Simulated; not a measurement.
## CrGe24Si23 (charge +1): geometry relaxation (part 1 of 4)

- system: CrGe24Si23 (defect cell, 48 atoms in the cell, total charge +1)
- method: DFT PBE, scalar-relativistic, plane waves, PAW, spin-polarised

The structure derives from a Materials Project entry. It belongs to a series of runs on one base structure; here: Cr on a Si site (b), charge +1, atoms relaxed at the host's cell, started again with a moment of 1 μB.

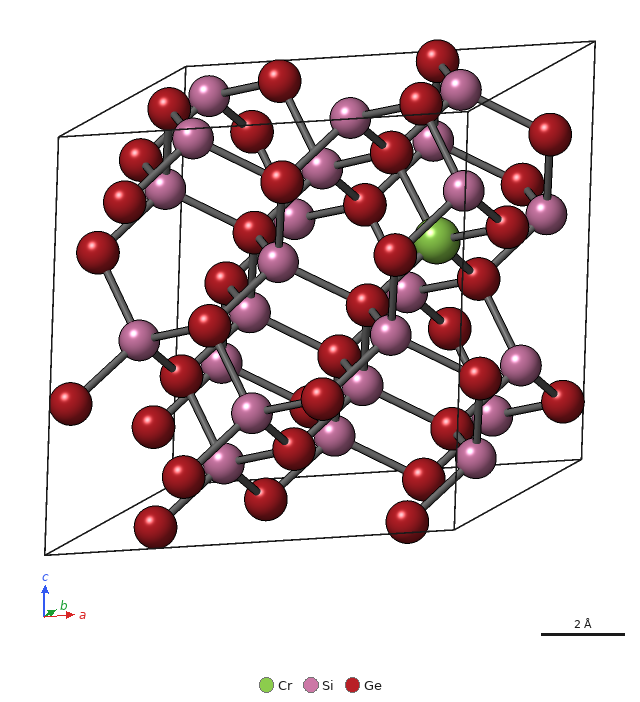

Figure 1. The input geometry (ball-and-stick view of the cell of the calculation, seen slightly off an axis). An atom can appear more than once, as a periodic image.

The input
```yaml
crystal:
  lattice:
    - [3.942969031, -6.8294226944, 6.5099938009]
    - [3.942969031, 6.8294226944, 6.5099938009]
    - [-7.885938062, 0.0, 6.5099938009]
  atoms:
    - { symbol: Cr, position: [0.7935531413, 0.460219808, 0.6268864746], spin: 1.0 }
    - { symbol: Si, position: [0.1237946363, 0.7904613029, 0.9571279696] }
    - { symbol: Si, position: [0.4568865454, 0.6255479087, 0.7915737131] }
    - { symbol: Si, position: [0.958881242, 0.6249070464, 0.2902198788] }
    - { symbol: Si, position: [0.2909176734, 0.4579922945, 0.124704808] }
    - { symbol: Si, position: [0.6238707664, 0.7919857405, 0.4572649731] }
    - { symbol: Si, position: [0.9582403797, 0.1235532121, 0.7922145753] }
    - { symbol: Si, position: [0.2913714746, 0.9575843401, 0.6246589611] }
    - { symbol: Si, position: [0.6239316398, 0.290537433, 0.9586524072] }
    - { symbol: Si, position: [0.7913256278, 0.9580381413, 0.1242510068] }
    - { symbol: Si, position: [0.1253190739, 0.2905983065, 0.4572040997] }
    - { symbol: Si, position: [0.457685039, 0.1243517057, 0.2910183724] }
    - { symbol: Si, position: [0.4582155554, 0.2910850421, 0.6241512012] }
    - { symbol: Si, position: [0.7899930227, 0.6245244618, 0.9593202587] }
    - { symbol: Si, position: [0.1259869254, 0.4566596893, 0.7911911284] }
    - { symbol: Si, position: [0.6244183755, 0.4574845345, 0.2915488887] }
    - { symbol: Si, position: [0.9580077584, 0.2912060036, 0.1249786148] }
    - { symbol: Si, position: [0.2916452815, 0.6246744251, 0.4578726702] }
    - { symbol: Si, position: [0.6245393369, 0.9583119481, 0.7913410917] }
    - { symbol: Si, position: [0.9578577951, 0.792653592, 0.623326356] }
    - { symbol: Si, position: [0.2912785435, 0.1243929745, 0.957868105] }
    - { symbol: Si, position: [0.4577263078, 0.7912014383, 0.1246118769] }
    - { symbol: Si, position: [0.7908178679, 0.1248822221, 0.4577517088] }
    - { symbol: Si, position: [0.1245347717, 0.9579452102, 0.2910596412] }
    - { symbol: Ge, position: [0.6676324924, 0.334299159, 0.5009658257] }
    - { symbol: Ge, position: [-0.0005354457, 0.6661312209, 0.8327978876] }
    - { symbol: Ge, position: [0.3342396939, 0.5003895684, 0.6668179763] }
    - { symbol: Ge, position: [0.8337229017, 0.5001513096, 0.1675730272] }
    - { symbol: Ge, position: [0.1668875346, 0.333234538, 0.0008381502] }
    - { symbol: Ge, position: [0.5004300349, 0.6668531291, 0.3332710892] }
    - { symbol: Ge, position: [0.8334846429, 0.0009063606, 0.6670562351] }
    - { symbol: Ge, position: [0.1675048169, 0.8335542013, 0.4999012047] }
    - { symbol: Ge, position: [0.4999377559, 0.1670967015, 0.8335197957] }
    - { symbol: Ge, position: [0.6665678713, 0.8341714836, 0.0002208679] }
    - { symbol: Ge, position: [0.0001864624, 0.1666044225, 0.3337633682] }
    - { symbol: Ge, position: [0.3335702467, 0.0002369134, 0.16690358] }
    - { symbol: Ge, position: [0.3341471085, 0.1661994591, 0.5002364384] }
    - { symbol: Ge, position: [0.6634849642, 0.5008951355, 0.8382221073] }
    - { symbol: Ge, position: [0.004888774, 0.3301516309, 0.6675618022] }
    - { symbol: Ge, position: [0.4995327924, 0.3335697717, 0.1674804419] }
    - { symbol: Ge, position: [0.8335586967, 0.1670965156, 0.0007094037] }
    - { symbol: Ge, position: [0.1673760704, 0.5002253633, 0.3337631823] }
    - { symbol: Ge, position: [0.500429849, 0.8340427371, 0.66689203] }
    - { symbol: Ge, position: [0.8342284688, 0.6715554407, 0.4968182976] }
    - { symbol: Ge, position: [0.167712938, -0.0007130373, 0.834014481] }
    - { symbol: Ge, position: [0.332620296, 0.6673478143, 0.0010462713] }
    - { symbol: Ge, position: [0.666903105, 0.0008137752, 0.3328661257] }
    - { symbol: Ge, position: [0.0006811477, 0.8343796046, 0.1659536293] }
  host:
    lattice:
      - [3.942969031, 0.0, 0.0]
      - [-1.9714845155, 3.4147113472, 0.0]
      - [0.0, 0.0, 6.5099938009]
    atoms:
      - { symbol: Si, position: [0.6666666667, 0.3333333333, 0.8746386437] }
      - { symbol: Si, position: [0.3333333333, 0.6666666667, 0.3746386437] }
      - { symbol: Ge, position: [0.6666666667, 0.3333333333, 0.5003603563] }
      - { symbol: Ge, position: [0.3333333333, 0.6666666667, 0.0003603563] }
total_charge: 1
basis:
  ecutwfc: 420
  xc_grid: 2
kpoints:
  mp_grid: { grid: [2, 2, 2], shift: [0.5, 0.5, 0.5] }
hamiltonian:
  xc: pbe
scf:
  occupations: { method: gaussian, width: 0.02 }
output:
  forces: true
  stress: false
  eigenvalues: true
  populations: true
  charged_corrections:
    defect_position: [0.79154621, 0.45821288, 0.62487955]
    epsilon: [[14.1614, 0.0, 0.0], [0.0, 14.1614, 0.0], [0.0, 0.0, 15.2747]]
  write_density: true
  write_potential: true
  elf: true
  volumetric_format: npy
magnetization:
  spin_polarized: true
relax:
  adjacent_minimum: "off"
  f_tol: 0.025
  max_steps: 45
```

Run on 4 threads of Intel Xeon @ 2.50GHz (Skylake/Cascade Lake), 32 GiB of memory available, shared host.

Launched with:
```bash
dft run input.yaml --threads 4 --pin off --max-ram 10240MiB --backend cpu --events-out ev --progress --plain --runs-dir out
```

Log
```
Engine: dft, x86_64-unknown-linux-gnu
Pseudopotentials: kind: paw
Pseudopotential: Cr, paw, valence charge 14, recommended cutoff 420 eV (normal), Cr.paw
Pseudopotential: Si, paw, valence charge 4, recommended cutoff 420 eV (normal), Si.paw
Pseudopotential: Ge, paw, valence charge 14, recommended cutoff 420 eV (normal), Ge.paw
Functional definition: PBE
  parameter kappa = 0.804
  parameter beta = 0.06672455060314922
  exchange = pbe_x(kappa = kappa, mu = beta*pi^2/3)
  correlation = pbe_c(beta = beta)
Crystal: 48 atoms, lattice volume = 1051.815 Å³
Basis set: ecut = 420 eV, 20565 PW (Γ), exchange–correlation on 144×144×144 points (8 copies of the dense FFT grid, shifted against one another)
Bands: 269, of which v1, the nominal top of the filled ones, is band 221 counted from 1 (220 counted from 0)
Symmetry: 3 space group operations
Space group: R3 (ITA 146), of the structure as read, at distance tolerance 1.0e-4 Å
Magnetic group: BNS 146.10 (UNI 1240), of the structure as read, at distance tolerance 1.0e-4 Å
k-points: 2 of 8 (time reversal used)
Non-local potential: Cr, projectors of the file, l = 0: 3, l = 1: 2, l = 2: 3, l = 3: 1
Non-local potential: Si, projectors of the file, l = 0: 2, l = 1: 2, l = 2: 2
Non-local potential: Ge, projectors of the file, l = 0: 2, l = 1: 2, l = 2: 3, l = 3: 1
PAW form: soft (Blöchl's): semilocal exchange-correlation on the pseudo side does not see the compensation charge
PAW one-centre angular grid: Cr, 590 points (default); XC on 64 Gauss nodes
PAW one-centre angular grid: Si, 110 points (default); XC on 64 Gauss nodes
PAW one-centre angular grid: Ge, 590 points (default); XC on 64 Gauss nodes
Initial density: superposition of atomic densities (chi_scale 0.1, normalization cell)
Starting moments: Σ|m| = 1 μB on 1 of 48 sites
Initial wavefunctions: pseudopotential atomic-orbital guess
Functional: x = pbe(κ = 0.804, μ = 0.2195149727645171), c = pbe(β = 0.06672455060314922)
SCF iter   1: F=—  HF=-121085.949156 eV  |F-HF|=—  |Δ(HF+E_count)|=         —  Δρ=2.41e-2 (↑2.15e-2 ↓2.41e-2)  dr2=2.09e1  dr2_m=1.11e-1  M=1.019 μB ∫|m|=1.623 μB  β_m=0.30  ethr=3.10e-3  ⟨swp⟩=6.0  Hψ=4011  notcnv=0  defer=10
Mixer restart at iter 1: flushing history
preconditioner: auto → Resta (q_TF=auto, 2.360 Å⁻¹)  ε∞=5.2  [insulator: Δε(μ)=0.032 eV  Ē_g=7.731 eV  σ=0.020 eV  W_gap=0.57  n_scr=232 (ndim 8)  ℏωp=15.9 eV  f_vac=0.000  D(μ)=25.03/eV (n_scr^D=154)  ε∞_Penn≈5.2]
spin=Collinear: Resta preconditioning applied to the charge; magnetization (m = ρ↑ − ρ↓) channel mixes plain (no charge-response kernel on spin).
SCF iter   2: F=—  HF=-121084.921172 eV  |F-HF|=—  |Δ(HF+E_count)|=    1.03e0  Δρ=1.60e-2 (↑1.60e-2 ↓1.59e-2)  dr2=8.66e0  dr2_m=2.88e-1  M=1.455 μB ∫|m|=1.795 μB  β_m=0.47  ethr=3.10e-3  ⟨swp⟩=3.0  Hψ=2163  notcnv=0  defer=163
preconditioner: auto → Kerker (q_TF=auto, 2.360 Å⁻¹)  [metal: Δε(μ)=0.004 eV  Ē_g=7.699 eV  σ=0.020 eV  W_gap=0.12  n_scr=232 (ndim 8)  ℏωp=15.9 eV  f_vac=0.000  D(μ)=36.92/eV (n_scr^D=292)]
spin=Collinear: Kerker preconditioning applied to the charge; magnetization (m = ρ↑ − ρ↓) channel mixes plain (no charge-response kernel on spin).
SCF iter   3: F=—  HF=-121084.064918 eV  |F-HF|=—  |Δ(HF+E_count)|=   8.56e-1  Δρ=9.78e-3 (↑9.40e-3 ↓9.78e-3)  dr2=3.46e0  dr2_m=1.79e-1  M=1.946 μB ∫|m|=2.040 μB  β_m=0.73  ethr=1.96e-3  ⟨swp⟩=2.5  Hψ=1586  notcnv=0  defer=173
SCF iter   4: F=—  HF=-121083.665889 eV  |F-HF|=—  |Δ(HF+E_count)|=   3.99e-1  Δρ=4.65e-3 (↑4.65e-3 ↓1.83e-3)  dr2=4.04e-1  dr2_m=7.42e-2  M=2.462 μB ∫|m|=2.739 μB  β_m=0.87  ethr=7.85e-4  ⟨swp⟩=2.2  Hψ=1632  notcnv=0  defer=173
SCF iter   5: F=—  HF=-121083.794866 eV  |F-HF|=—  |Δ(HF+E_count)|=   1.29e-1  Δρ=3.17e-3 (↑1.15e-3 ↓3.17e-3)  dr2=9.51e-2  dr2_m=3.71e-2  M=2.959 μB ∫|m|=3.419 μB  β_m=0.93  ethr=9.15e-5  ⟨swp⟩=3.8  Hψ=2099  notcnv=0  defer=168
preconditioner: auto → Resta (q_TF=auto, 2.360 Å⁻¹)  ε∞=5.3  [insulator: Δε(μ)=0.025 eV  Ē_g=7.658 eV  σ=0.020 eV  W_gap=0.56  n_scr=232 (ndim 8)  ℏωp=15.9 eV  f_vac=0.007  D(μ)=22.55/eV (n_scr^D=142)  ε∞_Penn≈5.3]
spin=Collinear: Resta preconditioning applied to the charge; magnetization (m = ρ↑ − ρ↓) channel mixes plain (no charge-response kernel on spin).
SCF iter   6: F=—  HF=-121083.953957 eV  |F-HF|=—  |Δ(HF+E_count)|=         —  Δρ=3.05e-3 (↑2.87e-3 ↓3.05e-3)  dr2=4.17e-3  dr2_m=8.34e-2  M=3.000 μB ∫|m|=3.931 μB  β_m=0.93  ethr=2.16e-5  ⟨swp⟩=2.5  Hψ=2075  notcnv=0  defer=171
SCF iter   7: F=—  HF=-121083.948496 eV  |F-HF|=—  |Δ(HF+E_count)|=   5.46e-3  Δρ=1.17e-3 (↑1.17e-3 ↓2.98e-4)  dr2=2.12e-2  dr2_m=4.07e-3  M=3.000 μB ∫|m|=4.116 μB  β_m=0.97  ethr=9.46e-7  ⟨swp⟩=3.0  Hψ=2163  notcnv=0  defer=168
SCF iter   8: F=—  HF=-121083.950717 eV  |F-HF|=—  |Δ(HF+E_count)|=         —  Δρ=3.62e-4 (↑3.62e-4 ↓2.80e-4)  dr2=2.95e-3  dr2_m=2.15e-4  M=3.000 μB ∫|m|=4.145 μB  β_m=0.97  ethr=9.46e-7  ⟨swp⟩=2.5  Hψ=1987  notcnv=0  defer=168
SCF iter   9: F=—  HF=-121083.951665 eV  |F-HF|=—  |Δ(HF+E_count)|=   9.47e-4  Δρ=2.92e-4 (↑2.92e-4 ↓2.45e-4)  dr2=1.87e-3  dr2_m=4.14e-5  M=3.000 μB ∫|m|=4.134 μB  β_m=0.73  ethr=6.68e-7  ⟨swp⟩=2.0  Hψ=1980  notcnv=0  defer=168
SCF iter  10: F=—  HF=-121083.948653 eV  |F-HF|=—  |Δ(HF+E_count)|=   3.01e-3  Δρ=6.01e-5 (↑6.01e-5 ↓2.74e-5)  dr2=2.91e-5  dr2_m=8.19e-6  M=3.000 μB ∫|m|=4.129 μB  β_m=0.87  ethr=4.24e-7  ⟨swp⟩=2.0  Hψ=1965  notcnv=0  defer=168
SCF iter  11: F=—  HF=-121083.948677 eV  |F-HF|=—  |Δ(HF+E_count)|=   2.39e-5  Δρ=3.37e-5 (↑1.26e-5 ↓3.37e-5)  dr2=2.42e-5  dr2_m=1.75e-6  M=3.000 μB ∫|m|=4.127 μB  β_m=0.93  ethr=6.59e-9  ⟨swp⟩=2.0  Hψ=1958  notcnv=0  defer=168
SCF iter  12: F=—  HF=-121083.948680 eV  |F-HF|=—  |Δ(HF+E_count)|=   3.76e-6  Δρ=1.11e-5 (↑4.73e-6 ↓1.11e-5)  dr2=1.18e-6  dr2_m=5.50e-7  M=3.000 μB ∫|m|=4.128 μB  β_m=0.94  ethr=5.49e-9  ⟨swp⟩=2.0  Hψ=1958  notcnv=0  defer=168
SCF iter  13: F=-121083.948681 eV  HF=-121083.948681 eV  |F-HF|=2.49e-9  |Δ(HF+E_count)|=   2.27e-7  Δρ=1.10e-6 (↑1.10e-6 ↓1.02e-6)  dr2=6.05e-8  dr2_m=7.91e-10  M=3.000 μB ∫|m|=4.129 μB  ethr=2.69e-10  ⟨swp⟩=14.2  Hψ=9483  notcnv=0
SCF 1 converged in 13 iterations: F = -121083.948681 eV  dr2 = 6.05e-8
  greatest PAW one-centre occupation: 1.000 electrons in one spin orbital (limit 2), on the Cr atom at site 0 (counted from 0), in its partial waves of l = 0
relax step   1: F+E_penalty+E_count = -121083.94868064 eV  Δ(F+E_penalty+E_count) = +0.000e0 eV  max|allowed force component| = 1.082e-2 eV/Å  Δτ_max = 0.0000 Å  (13 SCF iters, dr2 threshold 1.56e-5 eV, accepted)
Initial density: handed on by an earlier stage of this run
Starting moments: Σ|m| = 1 μB on 1 of 48 sites; this step starts from the density that it was given
Initial wavefunctions: those handed on with the density
iter 1 solved again at ethr=1.39e-11 eV; its pass at ethr=3.10e-3 eV (dr2=6.11e-8 eV) is discarded
SCF iter   1: F=—  HF=-121083.948681 eV  |F-HF|=—  |Δ(HF+E_count)|=         —  Δρ=1.14e-6 (↑1.14e-6 ↓1.03e-6)  dr2=6.12e-8  dr2_m=1.27e-9  M=3.000 μB ∫|m|=4.129 μB  β_m=0.65  ethr=1.39e-11  ⟨swp⟩=1.0  Hψ=2512  notcnv=0
preconditioner: auto → Resta (q_TF=auto, 2.360 Å⁻¹)  ε∞=2.7  [insulator: Δε(μ)=0.136 eV  Ē_g=18.271 eV  σ=0.020 eV  W_gap=0.67  n_scr=232 (ndim 8)  ℏωp=23.8 eV  f_vac=0.018  D(μ)=19.28/eV (n_scr^D=92)  ε∞_Penn≈2.7]
spin=Collinear: Resta preconditioning applied to the charge; magnetization (m = ρ↑ − ρ↓) channel mixes plain (no charge-response kernel on spin).
SCF iter   2: F=—  HF=-121083.948681 eV  |F-HF|=—  |Δ(HF+E_count)|=   3.28e-8  Δρ=2.18e-6 (↑2.18e-6 ↓1.13e-6)  dr2=1.70e-7  dr2_m=3.36e-9  M=3.000 μB ∫|m|=4.129 μB  β_m=0.44  ethr=1.39e-11  ⟨swp⟩=2.0  Hψ=1958  notcnv=0
SCF iter   3: F=-121083.948681 eV  HF=-121083.948681 eV  |F-HF|=1.60e-8  |Δ(HF+E_count)|=   3.58e-9  Δρ=9.75e-7 (↑9.75e-7 ↓6.18e-7)  dr2=4.27e-8  dr2_m=5.47e-10  M=3.000 μB ∫|m|=4.129 μB  ethr=1.39e-11  ⟨swp⟩=5.0  Hψ=5705  notcnv=0
SCF 2 converged in 3 iterations: F = -121083.948681 eV  dr2 = 4.27e-8
relax step   2: F+E_penalty+E_count = -121083.94868066 eV  Δ(F+E_penalty+E_count) = -1.678e-8 eV  max|allowed force component| = 1.082e-2 eV/Å  Δτ_max = 0.0000 Å  (3 SCF iters, accepted)
```

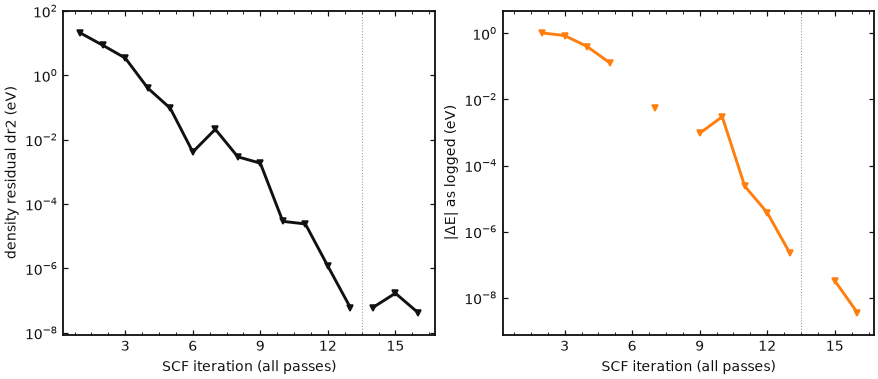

Figure 2. Convergence of the self-consistent field: density residual dr2 and size of the energy change against the SCF iteration. The dotted lines part the SCF passes of the relaxation: geometry steps, rejected trials and re-solves on a re-selected basis. The passes take 13 and 3 iterations.

```
SCF converged after 3 iterations
Magnetization: 3.0000 μB (222.0000 up, 219.0000 down)
Absolute magnetization: 4.1366 μB (∫|ρ↑−ρ↓|, with the PAW one-centre terms)
Spin contamination: 0.4276 ħ² per cell (⟨S²⟩ above its minimum at these occupations)
Per-site moments (μB) at R_I (Å): [(2.6704432843278134, 1.014431521902116), (-0.0010986643220438175, 0.9978153583990217), (0.004595325696386758, 0.9951952390844614), (0.004595325696386771, 0.9951952390844606), (0.0040046040669646284, 0.9978081715878144), (0.004676889220631502, 0.9947858858880265), (0.00459532569638628, 0.9951952390844598), (0.00400460406696465, 0.9978081715878155), (0.004676889220631345, 0.9947858858880264), (0.004004604066964745, 0.9978081715878153), (0.004676889220631251, 0.9947858858880273), (-0.002061690099903432, 0.998019996690003), (0.0038916309336156883, 0.9992192231265636), (0.005849820520605539, 0.9970223279308007), (0.005849820520605784, 0.9970223279308029), (0.003891630933615299, 0.9992192231265631), (0.008284340028394174, 0.9980166221633948), (0.008284340028393984, 0.9980166221633959), (0.008284340028394068, 0.9980166221633957), (0.005849820520605343, 0.9970223279308015), (0.008968999430844162, 0.9982101643854308), (0.008968999430844279, 0.9982101643854301), (0.00389163093361595, 0.9992192231265633), (0.008968999430844183, 0.998210164385431), (-0.053053420683857336, 0.9993877722380556), (0.0036821007258476843, 1.0016177280681697), (0.006299287565257718, 0.9977628283802034), (0.006299287565257677, 0.997762828380203), (0.005747323954622206, 0.9980166221633948), (0.007137253095951953, 0.9982101643854301), (0.006299287565257355, 0.9977628283802034), (0.005747323954622584, 0.9980166221633959), (0.007137253095952064, 0.9982101643854308), (0.005747323954622541, 0.9980166221633957), (0.00713725309595247, 0.998210164385431), (0.0074138268263758, 0.9988394921395188), (-0.0022053177881502, 0.9980199966900032), (-0.052057904374880136, 0.9947858858880264), (-0.05205790437488054, 0.9947858858880273), (-0.002205317788150038, 0.9980199966900032), (0.004943584862693178, 0.9978081715878153), (0.004943584862693158, 0.9978081715878144), (0.004943584862693131, 0.9978081715878155), (-0.05205790437488029, 0.9947858858880265), (0.002057450441235247, 0.9978153583990229), (0.0020574504412352616, 0.9978153583990217), (-0.0022053177881501272, 0.998019996690003), (0.0020574504412353106, 0.9978153583990226)]
Free energy (F): -121083.948681 eV
Harris-Foulkes:  -121083.948681 eV  (|F-HF|=1.60e-8)
Internal energy: -121083.944824 eV  (E = F + TS)
E sigma→0 (E₀):  -121083.946752 eV
Entropy (-TS):   -0.003857 eV (-0.080 meV/atom)
Fermi energy:    6.891947 eV
--- Per-component energies (eV) ---
  E_band       = -4051.273581
  E_kinetic    = 3912.972707
  E_local      = -66468.973406  (includes V_loc(G=0)·N_el)
  E_nonlocal   = 10725.368269
  E_hartree    = 29191.603058
  E_xc         = -3202.280452
  E_vxc        = -2777.337298  (∫ρ·V_xc dr)
  E_paw        = -61474.640216  (= ΣΔE_a)
  E_vpaw       = -7826.509881  (= ΣTr[D̂ρ^β])
  E_aug_tail   = 0.008244  (compensation charges beyond the density's cutoff)
  E_ewald      = -33768.003029
  E_smearing   = -0.003857  (= −TS)
  E_closure    = 0.000000  (closes the sum)
  E_deformation_potential = 13.126484  (in the stress; not in F)
  Σ components = -121083.948681   (vs F -121083.948681, Δ=0.00e0)
```
